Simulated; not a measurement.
# CH4AlClSi: a spread of methods and bases

Aim: run CH4AlClSi under a spread of inputs, and see what each costs and gives.

Program: an electronic-structure code, Gaussian basis. Level of theory: the settings change from run to run. These are calculated values, not measurements.

### Step 1. The molecule

An earlier PBE0-D4 in a triple-zeta def2 set relaxation fixed the geometry.

SMILES `Cl[SiH]1[CH2][AlH]1`, 8 atoms, charge 0, spin multiplicity 1.

Atoms are counted from 1 here; the program's logs count them from 0.

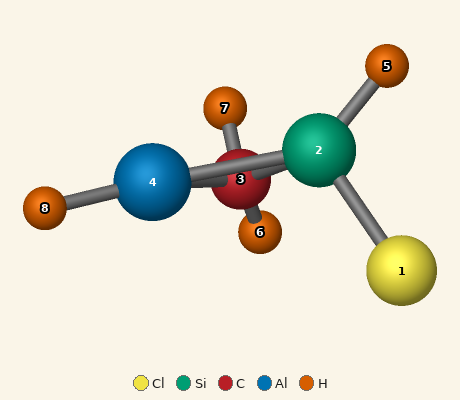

The geometry (chlorine yellow, silicon teal, carbon red, aluminium blue, hydrogen orange); atoms are numbered from 1 in the order of the file.

### Step 2. PBE/def2-mTZVP

Set apart from the defaults: a grid of angular degree 11, D3(BJ) with three-body dispersion, relativity set to scalar, high accuracy.

Contents of in.yaml:

```yaml
crystal:
  periodic: [false, false, false]
  atoms:
    - {symbol: Cl, position_ang: [-2.210792, 1.449476, -0.315100]}
    - {symbol: Si, position_ang: [-0.438519, 0.536874, -0.889161]}
    - {symbol: C, position_ang: [0.660298, 0.205278, 0.622046]}
    - {symbol: Al, position_ang: [-0.117119, -1.523048, 0.148583]}
    - {symbol: H, position_ang: [0.107916, 1.334745, -2.019034]}
    - {symbol: H, position_ang: [0.650568, 0.811399, 1.526614]}
    - {symbol: H, position_ang: [1.693654, 0.148388, 0.235271]}
    - {symbol: H, position_ang: [-0.253807, -3.020110, 0.635182]}
basis:
  gaussian: {orbitals: def2-mTZVP, final_grid: {core_spheres: 5, valence_spheres: 4, degree: 11}}
hamiltonian: {xc: {name: PBE}, dispersion: d3bjatm, pseudopotentials: {relativity: scalar}}
accuracy: high
output: {forces: true}
```

Run with:

```sh
$ dft run in.yaml --threads 2 --pin off --events-out ev --progress --plain --max-ram 4352MiB
```

What it wrote:

```text
Functional definition: PBE
  name "PBE"
  cite "Perdew, Burke & Ernzerhof, Phys. Rev. Lett. 77, 3865 (1996) doi:10.1103/PhysRevLett.77.3865"
  parent pbe
  parameter kappa = 0.804
  parameter beta = 0.06672455060314922
  exchange = pbe_x(kappa = kappa, mu = beta*pi^2/3)
  correlation = pbe_c(beta = beta)
1932 factors; integrals over basis functions are off by at most 3.9e-9 eV
mean field evaluation 1: about -28132.3800 eV, gradient 7.3e1 eV
mean field evaluation 2: about -28078.4291 eV, gradient 1.2e2 eV
mean field evaluation 4: about -28144.2029 eV, gradient 1.7e1 eV
mean field evaluation 8: about -28145.2756 eV, gradient 4.0e-1 eV
mean field evaluation 16: about -28145.2761 eV, gradient 8.4e-5 eV
mean field -28145.27609261 eV, -1034.3198188501 hartree, gradient 2.2e-8 eV, S^2 0.000000; 0 other end points of the search recorded, 0 dependent functions left out
the calculation of the forces begins
reference -28145.27609671 eV, -1034.3198190006 hartree; 27, 27 occupied and 70, 70 virtual orbitals, 1932 factors
Total energy: -28145.47071475 eV, -1034.3269710819 hartree
Relativity: scalar
Atom 0 at    -2.210792     1.449476    -0.315100 Å, force    -0.433709     0.225445     0.142242 eV/Å
Atom 1 at    -0.438519     0.536874    -0.889161 Å, force     0.142919    -0.071340    -0.147745 eV/Å
Atom 2 at     0.660298     0.205278     0.622046 Å, force    -0.189624     0.000072    -0.104935 eV/Å
Atom 3 at    -0.117119    -1.523048     0.148583 Å, force     0.009746    -0.187596    -0.008044 eV/Å
Atom 4 at     0.107916     1.334745    -2.019034 Å, force     0.105871     0.102702    -0.169591 eV/Å
Atom 5 at     0.650568     0.811399     1.526614 Å, force     0.039985     0.153954     0.204681 eV/Å
Atom 6 at     1.693654     0.148388     0.235271 Å, force     0.349265    -0.014916     0.016089 eV/Å
Atom 7 at    -0.253807    -3.020110     0.635182 Å, force    -0.024454    -0.208321     0.067303 eV/Å
Dipole moment:     0.374859    -0.322360     0.056776 e Å
```

Wall time 2.6 s (2 threads of Arm Neoverse V1, shared host).

Largest force 0.509 eV/Å, dipole 2.39 D.

### Step 3. RPA/aug-cc-pVTZ

Options: charge +1, multiplicity 2, atoms shaken by 0.15 Å, the search for lower states set to off.

Contents of in.yaml:

```yaml
crystal:
  periodic: [false, false, false]
  atoms:
    - {symbol: Cl, position_ang: [-2.029349, 1.367327, -0.305384]}
    - {symbol: Si, position_ang: [-0.471967, 0.306804, -0.874540]}
    - {symbol: C, position_ang: [0.536063, 0.327878, 0.437987]}
    - {symbol: Al, position_ang: [-0.099352, -1.503302, 0.344576]}
    - {symbol: H, position_ang: [-0.097532, 1.462435, -1.789142]}
    - {symbol: H, position_ang: [0.699619, 0.795564, 1.384627]}
    - {symbol: H, position_ang: [1.939200, 0.135898, 0.302982]}
    - {symbol: H, position_ang: [-0.225137, -3.005039, 0.528575]}
basis:
  gaussian: {orbitals: aug-cc-pVTZ}
total_charge: 1
magnetization: {spin_polarized: true, initial_magnetization: 1}
hamiltonian: {xc: {name: HF}}
correlation: {method: rpa}
scf: {lower_state_search: off}
```

The command is unchanged.

What it wrote:

```text
Functional definition: HF
  name "HF"
  cite "Fock, Z. Phys. 61, 126 (1930) doi:10.1007/BF01340294"
  parent pbe
  exchange = exact_x
  correlation = 0
these checks for a lower state are left out or cut short: stability, starts, cluster_reference, orbital_swaps, neighbouring_geometries, increment
1631 factors; integrals over basis functions are off by at most 1.5e-3 eV
mean field evaluation 1: about -28025.9392 eV, gradient 3.6e1 eV
mean field evaluation 2: about -28025.9584 eV, gradient 3.6e1 eV
mean field evaluation 4: about -28033.2822 eV, gradient 3.2e0 eV
mean field evaluation 8: about -28033.4409 eV, gradient 2.4e-1 eV
mean field -28033.44406917 eV, -1030.2100677910 hartree, gradient 1.8e-6 eV, S^2 0.777288; 0 other end points of the search recorded, 0 dependent functions left out
16 core orbitals not correlated: weight in the atoms' cores, before any rotation towards them, 1.000 or more for the frozen orbitals, at most 0.000 for the correlated occupied ones
reference -28033.44406917 eV, -1030.2100677910 hartree; 11, 10 occupied and 261, 262 virtual orbitals, 1631 factors
Total energy: -28051.67003124 eV, -1030.8798595433 hartree
Checks for a lower state left out: stability, starts, cluster_reference, orbital_swaps, neighbouring_geometries, increment
```

Wall time 14 s (2 threads of Arm Neoverse V1, shared host); peak memory 0.89 GiB.

⟨S²⟩ 0.777.

### Step 4. wB97/def2-TZVPP

Options: a grid of angular degree 47.

Contents of in.yaml:

```yaml
crystal:
  periodic: [false, false, false]
  atoms:
    - {symbol: Cl, position_ang: [-2.210792, 1.449476, -0.315100]}
    - {symbol: Si, position_ang: [-0.438519, 0.536874, -0.889161]}
    - {symbol: C, position_ang: [0.660298, 0.205278, 0.622046]}
    - {symbol: Al, position_ang: [-0.117119, -1.523048, 0.148583]}
    - {symbol: H, position_ang: [0.107916, 1.334745, -2.019034]}
    - {symbol: H, position_ang: [0.650568, 0.811399, 1.526614]}
    - {symbol: H, position_ang: [1.693654, 0.148388, 0.235271]}
    - {symbol: H, position_ang: [-0.253807, -3.020110, 0.635182]}
basis:
  gaussian: {orbitals: def2-TZVPP, final_grid: {core_spheres: 20, valence_spheres: 16, degree: 47}}
hamiltonian: {xc: {name: wB97}}
output: {forces: true}
```

Same command.

What it wrote:

```text
Functional definition: wB97
  name "wB97"
  cite "Chai & Head-Gordon, J. Chem. Phys. 128, 084106 (2008) doi:10.1063/1.2834918"
  cite "Becke, J. Chem. Phys. 107, 8554 (1997) doi:10.1063/1.475007"
  parameter omega = 0.4/bohr
  parameter cx1 = 1.13116
  parameter cx2 = -2.74915
  parameter cx3 = 12.0900
  parameter cx4 = -5.71642
  parameter css1 = -2.55352
  parameter css2 = 11.8926
  parameter css3 = -26.9452
  parameter css4 = 17.0927
  parameter cos1 = 3.99051
  parameter cos2 = -17.0066
  parameter cos3 = 1.07292
  parameter cos4 = 8.88211
  # The coefficients of nought are those of the uniform gas.
  exchange = spin_sum(e_x_unif_sr(omega)*poly(b97_u_x, 1, cx1, cx2, cx3, cx4)) + exact_x_lr(omega)
  correlation = spin_sum(e_c_pw_same_spin*poly(b97_u_same, 1, css1, css2, css3, css4))
      + integral(e_c_pw_opposite_spin*poly(b97_u_opposite, 1, cos1, cos2, cos3, cos4))
1267 factors; their error is unknown
397 factors; integrals over basis functions are off by at most 3.6e-5 eV
mean field evaluation 1: about -28095.3203 eV, gradient 4.2e1 eV
mean field evaluation 2: about -28096.8958 eV, gradient 3.4e1 eV
mean field evaluation 4: about -28099.7310 eV, gradient 1.3e0 eV
mean field evaluation 8: about -28099.7058 eV, gradient 2.9e-1 eV
mean field evaluation 16: about -28099.7060 eV, gradient 3.3e-4 eV
mean field -28099.70597340 eV, -1032.6451478576 hartree, gradient 1.1e-5 eV, S^2 0.000000; 0 other end points of the search recorded, 0 dependent functions left out
the calculation of the forces begins
reference -28099.70596168 eV, -1032.6451474269 hartree; 27, 27 occupied and 186, 186 virtual orbitals, 1267 factors
Total energy: -28099.70596168 eV, -1032.6451474269 hartree
Atom 0 at    -2.210792     1.449476    -0.315100 Å, force     0.063638    -0.021828    -0.024707 eV/Å
Atom 1 at    -0.438519     0.536874    -0.889161 Å, force     0.024494    -0.152437     0.074393 eV/Å
Atom 2 at     0.660298     0.205278     0.622046 Å, force     0.057165    -0.018047    -0.034010 eV/Å
Atom 3 at    -0.117119    -1.523048     0.148583 Å, force    -0.048592     0.136806    -0.038071 eV/Å
Atom 4 at     0.107916     1.334745    -2.019034 Å, force    -0.051024    -0.086329     0.099912 eV/Å
Atom 5 at     0.650568     0.811399     1.526614 Å, force    -0.018426    -0.022376    -0.032607 eV/Å
Atom 6 at     1.693654     0.148388     0.235271 Å, force    -0.049915     0.005453     0.030337 eV/Å
Atom 7 at    -0.253807    -3.020110     0.635182 Å, force     0.022660     0.158758    -0.075247 eV/Å
Dipole moment:     0.368749    -0.365205     0.055523 e Å
```

It took 8.5 s on 2 threads of Arm Neoverse V1, shared host.

Largest force 0.177 eV/Å, dipole 2.51 D.

### Step 5. SPW92/STO-3G

This run has coordinates scaled by 1.12, the search for lower states set to off.

Contents of in.yaml:

```yaml
crystal:
  periodic: [false, false, false]
  atoms:
    - {symbol: Cl, position_ang: [-2.476087, 1.623413, -0.352912]}
    - {symbol: Si, position_ang: [-0.491142, 0.601299, -0.995860]}
    - {symbol: C, position_ang: [0.739533, 0.229911, 0.696691]}
    - {symbol: Al, position_ang: [-0.131173, -1.705814, 0.166413]}
    - {symbol: H, position_ang: [0.120866, 1.494914, -2.261319]}
    - {symbol: H, position_ang: [0.728637, 0.908766, 1.709807]}
    - {symbol: H, position_ang: [1.896893, 0.166194, 0.263504]}
    - {symbol: H, position_ang: [-0.284264, -3.382523, 0.711404]}
basis:
  gaussian: {orbitals: STO-3G}
hamiltonian: {xc: {name: SPW92}}
scf: {lower_state_search: off}
```

Launched as before.

What it wrote:

```text
Functional definition: SPW92
  name "SPW92"
  cite "Dirac, Proc. Camb. Phil. Soc. 26, 376 (1930) doi:10.1017/S0305004100016108"
  cite "Slater, Phys. Rev. 81, 385 (1951) doi:10.1103/PhysRev.81.385"
  cite "Perdew & Wang, Phys. Rev. B 45, 13244 (1992) doi:10.1103/PhysRevB.45.13244"
  exchange = slater_x
  correlation = pw_c
these checks for a lower state are left out or cut short: stability, starts, cluster_reference, orbital_swaps, neighbouring_geometries, increment
407 factors; integrals over basis functions are off by at most 4.2e-5 eV
mean field evaluation 1: about -27655.6718 eV, gradient 3.8e1 eV
mean field evaluation 2: about -27538.3501 eV, gradient 1.5e2 eV
mean field evaluation 4: about -27659.9850 eV, gradient 1.9e1 eV
mean field evaluation 8: about -27661.8436 eV, gradient 1.3e-1 eV
mean field evaluation 16: about -27661.7534 eV, gradient 1.1e-5 eV
mean field -27661.75338278 eV, -1016.5506870072 hartree, gradient 1.4e-6 eV, S^2 0.000000; 0 other end points of the search recorded, 0 dependent functions left out
reference -27661.75340537 eV, -1016.5506878376 hartree; 27, 27 occupied and 9, 9 virtual orbitals, 407 factors
Total energy: -27661.75340537 eV, -1016.5506878376 hartree
Checks for a lower state left out: stability, starts, cluster_reference, orbital_swaps, neighbouring_geometries, increment
```

Wall time 0.3 s (2 threads of Arm Neoverse V1, shared host).

### Step 6. B97/pcseg-2

This run has atoms shaken by 0.15 Å, density fitting with def2-universal-jkfit, high accuracy.

Contents of in.yaml:

```yaml
crystal:
  periodic: [false, false, false]
  atoms:
    - {symbol: Cl, position_ang: [-2.258531, 1.502953, -0.342250]}
    - {symbol: Si, position_ang: [-0.349345, 0.608685, -0.809230]}
    - {symbol: C, position_ang: [0.713326, 0.186278, 0.293518]}
    - {symbol: Al, position_ang: [-0.115150, -1.572558, 0.274204]}
    - {symbol: H, position_ang: [0.147428, 1.205668, -2.161834]}
    - {symbol: H, position_ang: [0.653483, 0.892666, 1.494421]}
    - {symbol: H, position_ang: [1.512618, 0.029237, 0.360019]}
    - {symbol: H, position_ang: [-0.019498, -3.241247, 0.347056]}
basis:
  gaussian: {orbitals: pcseg-2, fitting: {mean_field: def2-universal-jkfit}}
hamiltonian: {xc: {name: B97}}
accuracy: high
output: {forces: true}
```

Same command.

What it wrote:

```text
Functional definition: B97
  name "B97"
  cite "Becke, J. Chem. Phys. 107, 8554 (1997) doi:10.1063/1.475007"
  parameter cx = 0.1943
  parameter cx0 = 0.8094
  parameter cx1 = 0.5073
  parameter cx2 = 0.7481
  parameter css0 = 0.1737
  parameter css1 = 2.3487
  parameter css2 = -2.4868
  parameter cos0 = 0.9454
  parameter cos1 = 0.7471
  parameter cos2 = -4.5961
  exchange = spin_sum(e_x_unif_s*poly(b97_u_x, cx0, cx1, cx2)) + cx*exact_x
  correlation = spin_sum(e_c_pw_same_spin*poly(b97_u_same, css0, css1, css2))
      + integral(e_c_pw_opposite_spin*poly(b97_u_opposite, cos0, cos1, cos2))
531 factors; integrals over basis functions are off by at most 1.3e0 eV
mean field evaluation 1: about -28077.3920 eV, gradient 7.9e1 eV
mean field evaluation 2: about -28038.8021 eV, gradient 1.2e2 eV
mean field evaluation 4: about -28091.2234 eV, gradient 1.4e1 eV
mean field evaluation 8: about -28091.8450 eV, gradient 2.0e-1 eV
mean field evaluation 16: about -28091.8451 eV, gradient 6.9e-5 eV
mean field -28091.84514385 eV, -1032.3562676999 hartree, gradient 2.7e-8 eV, S^2 0.000000; 0 other end points of the search recorded, 0 dependent functions left out
the calculation of the forces begins
reference -28091.84514658 eV, -1032.3562678004 hartree; 27, 27 occupied and 161, 161 virtual orbitals, 531 factors
Total energy: -28091.84514658 eV, -1032.3562678004 hartree
Atom 0 at    -2.258531     1.502953    -0.342250 Å, force     1.231382    -0.046072     0.080258 eV/Å
Atom 1 at    -0.349345     0.608685    -0.809230 Å, force    -6.666492     0.861147    -7.664939 eV/Å
Atom 2 at     0.713326     0.186278     0.293518 Å, force   -14.499030     4.082405    10.331278 eV/Å
Atom 3 at    -0.115150    -1.572558     0.274204 Å, force    -0.998968    -0.789039    -1.692232 eV/Å
Atom 4 at     0.147428     1.205668    -2.161834 Å, force    -0.463479    -0.050800     1.022938 eV/Å
Atom 5 at     0.653483     0.892666     1.494421 Å, force     0.001163    -1.655880    -3.186322 eV/Å
Atom 6 at     1.512618     0.029237     0.360019 Å, force    21.251530    -3.591923     0.679050 eV/Å
Atom 7 at    -0.019498    -3.241247     0.347056 Å, force     0.143894     1.190161     0.429969 eV/Å
Dipole moment:     0.553870    -0.326460     0.467549 e Å
```

It took 26 s on 2 threads of Arm Neoverse V1, shared host; peak memory 0.51 GiB.

Largest force 21.564 eV/Å, dipole 3.82 D.

### Step 7. BLYP/def2-mTZVPP

Set apart from the defaults: D3(BJ) dispersion.

Contents of in.yaml:

```yaml
crystal:
  periodic: [false, false, false]
  atoms:
    - {symbol: Cl, position_ang: [-2.210792, 1.449476, -0.315100]}
    - {symbol: Si, position_ang: [-0.438519, 0.536874, -0.889161]}
    - {symbol: C, position_ang: [0.660298, 0.205278, 0.622046]}
    - {symbol: Al, position_ang: [-0.117119, -1.523048, 0.148583]}
    - {symbol: H, position_ang: [0.107916, 1.334745, -2.019034]}
    - {symbol: H, position_ang: [0.650568, 0.811399, 1.526614]}
    - {symbol: H, position_ang: [1.693654, 0.148388, 0.235271]}
    - {symbol: H, position_ang: [-0.253807, -3.020110, 0.635182]}
basis:
  gaussian: {orbitals: def2-mTZVPP}
hamiltonian: {xc: {name: BLYP}, dispersion: d3bj}
output: {forces: true}
```

The command is unchanged.

What it wrote:

```text
Functional definition: BLYP
  name "BLYP"
  cite "Becke, Phys. Rev. A 38, 3098 (1988) doi:10.1103/PhysRevA.38.3098"
  cite "Lee, Yang & Parr, Phys. Rev. B 37, 785 (1988) doi:10.1103/PhysRevB.37.785"
  parameter beta = 0.0042
  parameter a = 0.04918
  parameter b = 0.132
  parameter c = 0.2533
  parameter d = 0.349
  exchange = b88_x(beta = beta)
  correlation = lyp_c(a = a, b = b, c = c, d = d)
1153 factors; their error is unknown
mean field evaluation 1: about -28085.9943 eV, gradient 7.4e1 eV
mean field evaluation 2: about -28027.4122 eV, gradient 1.3e2 eV
mean field evaluation 4: about -28097.8536 eV, gradient 1.9e1 eV
mean field evaluation 8: about -28099.0974 eV, gradient 8.2e-2 eV
mean field evaluation 16: about -28099.0698 eV, gradient 9.6e-5 eV
mean field -28099.06979402 eV, -1032.6217686965 hartree, gradient 2.7e-5 eV, S^2 0.000000; 0 other end points of the search recorded, 0 dependent functions left out
the calculation of the forces begins
reference -28099.07017287 eV, -1032.6217826191 hartree; 27, 27 occupied and 88, 88 virtual orbitals, 1153 factors
Total energy: -28099.52067752 eV, -1032.6383383595 hartree
Atom 0 at    -2.210792     1.449476    -0.315100 Å, force    -0.634296     0.330540     0.200259 eV/Å
Atom 1 at    -0.438519     0.536874    -0.889161 Å, force     0.309192    -0.043877    -0.548317 eV/Å
Atom 2 at     0.660298     0.205278     0.622046 Å, force     0.176055     0.040981     0.169413 eV/Å
Atom 3 at    -0.117119    -1.523048     0.148583 Å, force    -0.071790    -0.458369     0.040111 eV/Å
Atom 4 at     0.107916     1.334745    -2.019034 Å, force     0.038468     0.055618    -0.062443 eV/Å
Atom 5 at     0.650568     0.811399     1.526614 Å, force    -0.004538     0.108651     0.178487 eV/Å
Atom 6 at     1.693654     0.148388     0.235271 Å, force     0.205421     0.036819    -0.016835 eV/Å
Atom 7 at    -0.253807    -3.020110     0.635182 Å, force    -0.018512    -0.070362     0.039326 eV/Å
Dipole moment:     0.346831    -0.305782     0.053157 e Å
```

It took 1.9 s on 2 threads of Arm Neoverse V1, shared host.

Largest force 0.743 eV/Å, dipole 2.24 D.

### Step 8. SPW92/pcseg-2

Options: the search for lower states set to off.

Edit in.yaml of step 7 so:

```diff
@@ -12,4 +12,5 @@
 basis:
-  gaussian: {orbitals: def2-mTZVPP}
-hamiltonian: {xc: {name: BLYP}, dispersion: d3bj}
+  gaussian: {orbitals: pcseg-2}
+hamiltonian: {xc: {name: SPW92}}
+scf: {lower_state_search: off}
 output: {forces: true}
```

Same command.

What it wrote:

```text
Functional definition: SPW92
  name "SPW92"
  cite "Dirac, Proc. Camb. Phil. Soc. 26, 376 (1930) doi:10.1017/S0305004100016108"
  cite "Slater, Phys. Rev. 81, 385 (1951) doi:10.1103/PhysRev.81.385"
  cite "Perdew & Wang, Phys. Rev. B 45, 13244 (1992) doi:10.1103/PhysRevB.45.13244"
  exchange = slater_x
  correlation = pw_c
these checks for a lower state are left out or cut short: stability, starts, cluster_reference, orbital_swaps, neighbouring_geometries, increment
1156 factors; their error is unknown
mean field evaluation 1: about -27974.9512 eV, gradient 7.9e1 eV
mean field evaluation 2: about -27905.9094 eV, gradient 1.4e2 eV
mean field evaluation 4: about -27988.6239 eV, gradient 2.1e1 eV
mean field evaluation 8: about -27990.1862 eV, gradient 1.2e-1 eV
mean field evaluation 16: about -27990.1421 eV, gradient 5.5e-4 eV
mean field -27990.14211748 eV, -1028.6187504175 hartree, gradient 3.9e-6 eV, S^2 0.000000; 0 other end points of the search recorded, 0 dependent functions left out
the calculation of the forces begins
reference -27990.14216767 eV, -1028.6187522622 hartree; 27, 27 occupied and 161, 161 virtual orbitals, 1156 factors
Total energy: -27990.14216767 eV, -1028.6187522622 hartree
Atom 0 at    -2.210792     1.449476    -0.315100 Å, force     0.106842    -0.052907    -0.018531 eV/Å
Atom 1 at    -0.438519     0.536874    -0.889161 Å, force    -0.073097    -0.104922     0.282349 eV/Å
Atom 2 at     0.660298     0.205278     0.622046 Å, force    -0.421333    -0.269587    -0.358346 eV/Å
Atom 3 at    -0.117119    -1.523048     0.148583 Å, force     0.074138     0.260346    -0.016934 eV/Å
Atom 4 at     0.107916     1.334745    -2.019034 Å, force     0.072014     0.107008    -0.128138 eV/Å
Atom 5 at     0.650568     0.811399     1.526614 Å, force     0.000993     0.171057     0.273915 eV/Å
Atom 6 at     1.693654     0.148388     0.235271 Å, force     0.253068    -0.008555    -0.086116 eV/Å
Atom 7 at    -0.253807    -3.020110     0.635182 Å, force    -0.012625    -0.102440     0.051801 eV/Å
Dipole moment:     0.371860    -0.321227     0.060572 e Å
Checks for a lower state left out: stability, starts, cluster_reference, orbital_swaps, neighbouring_geometries, increment
```

Wall time 1.7 s (2 threads of Arm Neoverse V1, shared host).

Largest force 0.615 eV/Å, dipole 2.38 D.

(Part 1 of 2 ends here.)
